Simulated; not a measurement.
## Run report: Cu, single-point calculation

Cu (P6₃/mmc, 4 atoms in the cell), computed with DFT r2SCAN, scalar-relativistic, plane waves, PAW, no spin polarisation.

The structure derives from a Materials Project entry. It belongs to a series of runs on one base structure; here: the relaxed cell repeated 2 times. Figures and captions count atoms from 1; the log counts them from 0 in places.

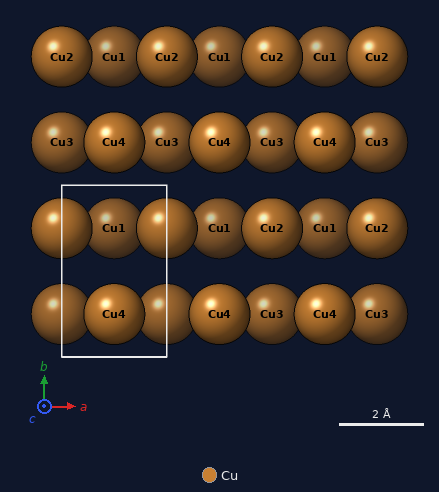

*The structure as given in the input (spheres-only view of the cell of the calculation, repeated 3 × 2 × 1, along the c axis; atoms are numbered from 1 in the order of the input).*

Input
```yaml
crystal:
  lattice:
    - [-2.5305027271, 0.0, 0.0]
    - [0.0, 0.0, -4.1298555581]
    - [0.0, -4.3829592921, 0.0]
  atoms:
    - { symbol: Cu, position: [0.5, 0.75, 0.1666666667] }
    - { symbol: Cu, position: [0.0, 0.75, 0.6666666667] }
    - { symbol: Cu, position: [1.0, 0.25, 0.3333333333] }
    - { symbol: Cu, position: [0.5, 0.25, 0.8333333333] }
basis:
  ecutwfc: 500
kpoints:
  mp_grid: { grid: [14, 8, 8] }
hamiltonian:
  xc: r2scan
scf:
  occupations: { method: gaussian, width: 0.15 }
output:
  forces: true
  stress: true
  eigenvalues: true
```

Hardware: 1 thread of Intel Xeon @ 2.50GHz (Skylake/Cascade Lake), 192 GiB of memory available, shared host.

Launch command:
```bash
dft run input.yaml --threads 1 --pin off --max-ram 2560MiB --backend cpu --events-out ev --progress --plain --runs-dir out
```

What the program printed
```
Engine: dft, x86_64-unknown-linux-gnu
Pseudopotentials: kind: paw
Pseudopotential: Cu, paw, valence charge 19, recommended cutoff 500 eV (meta_gga), Cu.paw
Functional definition: r2SCAN
  parameter k0 = 0.174
  parameter k1 = 0.065
  parameter a1 = 4.9479
  exchange = r2scan_x(k0 = k0, k1 = k1, a1 = a1)
  correlation = r2scan_c
Crystal: 4 atoms, lattice volume = 45.805 Å³
Basis set: ecut = 500 eV, 1149 PW (Γ), exchange–correlation on 80×128×128 points (64 copies of the dense FFT grid, shifted against one another)
Bands: 46, of which v1, the nominal top of the filled ones, is band 38 counted from 1 (37 counted from 0)
Symmetry: 16 space group operations
Space group: P63/mmc (ITA 194), of the structure as read, at distance tolerance 3.6e-5 Å
k-points: 200 of 896
Non-local potential: Cu, projectors of the file, l = 0: 3, l = 1: 2, l = 2: 3, l = 3: 1
PAW form: soft (Blöchl's): semilocal exchange-correlation on the pseudo side does not see the compensation charge
PAW frozen core: Cu, regenerated for the run's functional (the file was generated under x = pbe(κ = 0.804, μ = 0.2195149727645171), c = pbe(β = 0.06672455060314922))
PAW one-centre angular grid: Cu, 590 points (default); XC on 160 Gauss nodes
Initial density: superposition of atomic densities (neutral atoms: chi_scale 0, normalization atom), corrected by the library's trained network
Initial wavefunctions: pseudopotential atomic-orbital guess
Functional: x = r2scan, c = r2scan; τ floored in thin density (d = 2e-4 eV/Å³)
SCF iter   1: F=—  HF=-26524.988863 eV  |F-HF|=—  |Δ(HF+E_count)|=         —  Δρ=4.01e-2  dr2=4.03e-1  dr2_τ=2.88e-3  ethr=1.77e-3  ⟨swp⟩=4.8  Hψ=29088  notcnv=0  defer=77
preconditioner: auto → Kerker (q_TF=auto, 2.969 Å⁻¹)  [metal: Δε(μ)=0.045 eV  Ē_g=11.404 eV  σ=0.150 eV  W_gap=0.17  n_scr=20 (ndim 8)  ℏωp=36.4 eV  f_vac=0.000  D(μ)=1.25/eV (n_scr^D=8)]
SCF iter   2: F=—  HF=-26524.945967 eV  |F-HF|=—  |Δ(HF+E_count)|=   4.29e-2  Δρ=1.10e-2  dr2=1.95e-2  dr2_τ=4.75e-3  ethr=5.30e-4  ⟨swp⟩=2.0  Hψ=16040  notcnv=0  defer=495
SCF iter   3: F=—  HF=-26524.923246 eV  |F-HF|=—  |Δ(HF+E_count)|=   2.27e-2  Δρ=9.45e-3  dr2=2.72e-2  dr2_τ=1.71e-4  ethr=2.57e-5  ⟨swp⟩=2.0  Hψ=17410  notcnv=0  defer=495
SCF iter   4: F=—  HF=-26524.916554 eV  |F-HF|=—  |Δ(HF+E_count)|=   6.69e-3  Δρ=1.55e-3  dr2=9.35e-4  dr2_τ=5.48e-5  ethr=2.57e-5  ⟨swp⟩=1.5  Hψ=10816  notcnv=0  defer=495
SCF iter   5: F=—  HF=-26524.917133 eV  |F-HF|=—  |Δ(HF+E_count)|=   5.79e-4  Δρ=7.06e-4  dr2=1.94e-4  dr2_τ=2.96e-6  ethr=1.23e-6  ⟨swp⟩=2.0  Hψ=13022  notcnv=0  defer=495
SCF iter   6: F=—  HF=-26524.917135 eV  |F-HF|=—  |Δ(HF+E_count)|=   2.23e-6  Δρ=1.31e-4  dr2=7.48e-6  dr2_τ=6.87e-8  ethr=2.55e-7  ⟨swp⟩=2.0  Hψ=12422  notcnv=0  defer=495
SCF iter   7: F=—  HF=-26524.917134 eV  |F-HF|=—  |Δ(HF+E_count)|=   9.64e-7  Δρ=3.21e-5  dr2=3.66e-7  dr2_τ=3.40e-9  ethr=9.85e-9  ⟨swp⟩=2.1  Hψ=12487  notcnv=0  defer=495
SCF iter   8: F=-26524.917134 eV  HF=-26524.917134 eV  |F-HF|=3.01e-9  |Δ(HF+E_count)|=   1.39e-7  Δρ=7.56e-6  dr2=1.72e-8  dr2_τ=8.81e-11  ethr=1.32e-10  ⟨swp⟩=8.1  Hψ=41132  notcnv=0
SCF 1 converged in 8 iterations: F = -26524.917134 eV  dr2 = 1.72e-8
  greatest PAW one-centre occupation: 1.000 electrons in one spin orbital (limit 2), on the Cu atom at site 3 (counted from 0), in its partial waves of l = 0
SCF converged after 8 iterations
Free energy (F): -26524.917134 eV
Harris-Foulkes:  -26524.917134 eV  (|F-HF|=3.01e-9)
Internal energy: -26524.901871 eV  (E = F + TS)
E sigma→0 (E₀):  -26524.909502 eV
Entropy (-TS):   -0.015263 eV (-3.816 meV/atom)
Fermi energy:    17.196316 eV
--- Per-component energies (eV) ---
  E_band       = -1500.180502
  E_kinetic    = 1200.102579
  E_local      = -16017.001936  (includes V_loc(G=0)·N_el)
  E_nonlocal   = 1581.654767
  E_hartree    = 7081.604002
  E_xc         = -335.692561
  E_vxc        = -499.436499  (∫ρ·V_xc dr)
  E_paw        = -6712.606347  (= ΣΔE_a)
  E_vpaw       = -1964.687852  (= ΣTr[D̂ρ^β])
  E_aug_tail   = 0.000602  (compensation charges beyond the density's cutoff)
  E_vtau       = 35.959434  (kinetic-family band-sum trace: ∫τ·v_τ [+ j·A + Jᵃ·Aᵃ] dr)
  E_ewald      = -13321.758545
  E_core_change = -1.204432  (= ΣΔE_core)
  E_smearing   = -0.015263  (= −TS)
  E_closure    = 0.000000  (closes the sum)
  Σ components = -26524.917134   (vs F -26524.917134, Δ=0.00e0)
--- Forces (eV/Å), atoms counted from 1 ---
  atom   1  Cu    -0.00000000     0.00748275     0.00000000
  atom   2  Cu    -0.00000000     0.00748275     0.00000000
  atom   3  Cu     0.00000000    -0.00748275    -0.00000000
  atom   4  Cu     0.00000000    -0.00748275    -0.00000000
  max |Σ_I F_I| component: 6.94e-18 eV/Å
--- Stress (GPa, compression-positive) ---
        0.306672      -0.000000      -0.000000
       -0.000000      -0.979108       0.000000
       -0.000000       0.000000       0.772237
  P = ⅓ Tr σ = 0.0333 GPa (0.333 kbar)
--- Band table (eV; the first three rows and the last of 200) ---
  k-point 0: bands = ["-99.2789", "-99.2628", "-99.2627", "-99.2574", "-55.1543", "-55.1497", "-55.1316", "-55.1009", "-55.0779", "-55.0602", "-55.0559", "-55.0492", "-55.0490", "-55.0374", "-55.0306", "-55.0299", "7.2559", "11.8071", "12.0810", "12.3381", "12.5784", "13.9712", "13.9849", "14.0234", "14.0756", "14.0763", "14.0823", "14.3003", "14.3012", "14.3466", "14.5956", "14.6001", "15.3960", "15.4007", "15.5053", "15.5500", "15.6100", "16.0597", "17.2119", "18.9291", "21.3648", "25.4550", "25.9577", "28.4262", "29.0252", "31.1523"]
  k-point 1: bands = ["-99.2783", "-99.2636", "-99.2624", "-99.2575", "-55.1528", "-55.1461", "-55.1281", "-55.1044", "-55.0769", "-55.0594", "-55.0577", "-55.0503", "-55.0483", "-55.0410", "-55.0312", "-55.0305", "7.3907", "11.8564", "11.8847", "12.4113", "12.6195", "13.8470", "13.9311", "14.0047", "14.1041", "14.1257", "14.1544", "14.2755", "14.3159", "14.3449", "14.5374", "14.5701", "14.9287", "15.4126", "15.4496", "15.5476", "15.5478", "16.4375", "16.6902", "20.1302", "21.3995", "24.5512", "25.3058", "29.4913", "30.0645", "31.3475"]
  k-point 2: bands = ["-99.2767", "-99.2656", "-99.2617", "-99.2577", "-55.1484", "-55.1358", "-55.1181", "-55.1125", "-55.0739", "-55.0695", "-55.0535", "-55.0520", "-55.0514", "-55.0462", "-55.0331", "-55.0324", "7.7899", "11.2186", "12.0981", "12.5277", "12.7444", "13.6415", "13.7865", "14.0620", "14.1661", "14.1725", "14.1817", "14.2155", "14.2687", "14.3014", "14.4710", "14.4898", "14.6092", "15.2891", "15.3798", "15.4417", "15.5402", "15.6202", "17.6917", "21.5120", "21.9191", "23.0385", "24.6094", "31.4893", "31.9183", "32.1113"]
  k-point 199: bands = ["-99.2601", "-99.2601", "-99.2601", "-99.2601", "-55.1514", "-55.1514", "-55.1514", "-55.1514", "-55.0689", "-55.0689", "-55.0689", "-55.0689", "-55.0645", "-55.0645", "-55.0645", "-55.0645", "12.0392", "12.0392", "12.0392", "12.0392", "13.1366", "13.1366", "13.1366", "13.1366", "14.6867", "14.6867", "14.6867", "14.6867", "15.2179", "15.2179", "15.2179", "15.2179", "15.5683", "15.5683", "15.5683", "15.5683", "17.6871", "17.6871", "17.6871", "17.6871", "22.4791", "22.4791", "22.4791", "22.4791", "34.3390", "34.3390"]
```

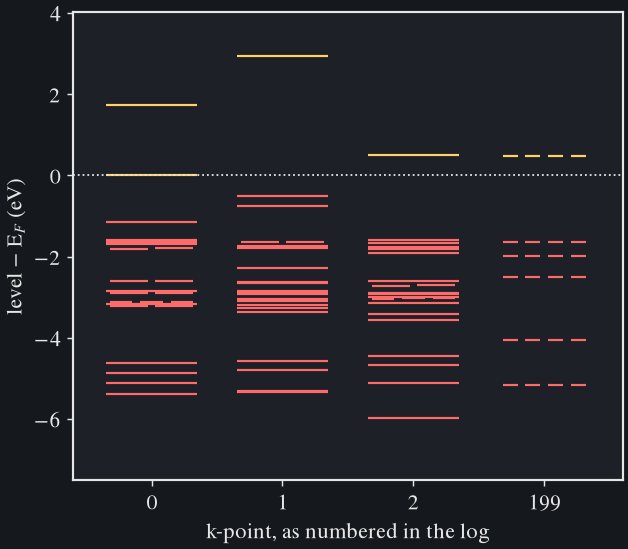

*Kohn–Sham levels near the Fermi level (dotted) at the few k-points that the log prints; levels within 0.02 eV of each other stand side by side.*

The system is metallic on the full mesh.

Key numbers

- outcome: converged
- space group (tolerance 0.01 Å): P6₃/mmc (194)
- electrons treated: 76
- free energy: −26524.9171 eV
- Fermi energy: 17.196 eV
- gap on the k-point mesh: none (metallic)
- pressure: 0.03 GPa
- largest force (length of the vector): 0.007 eV/Å
- wall time: 43 s
- peak memory: 0.73 GiB
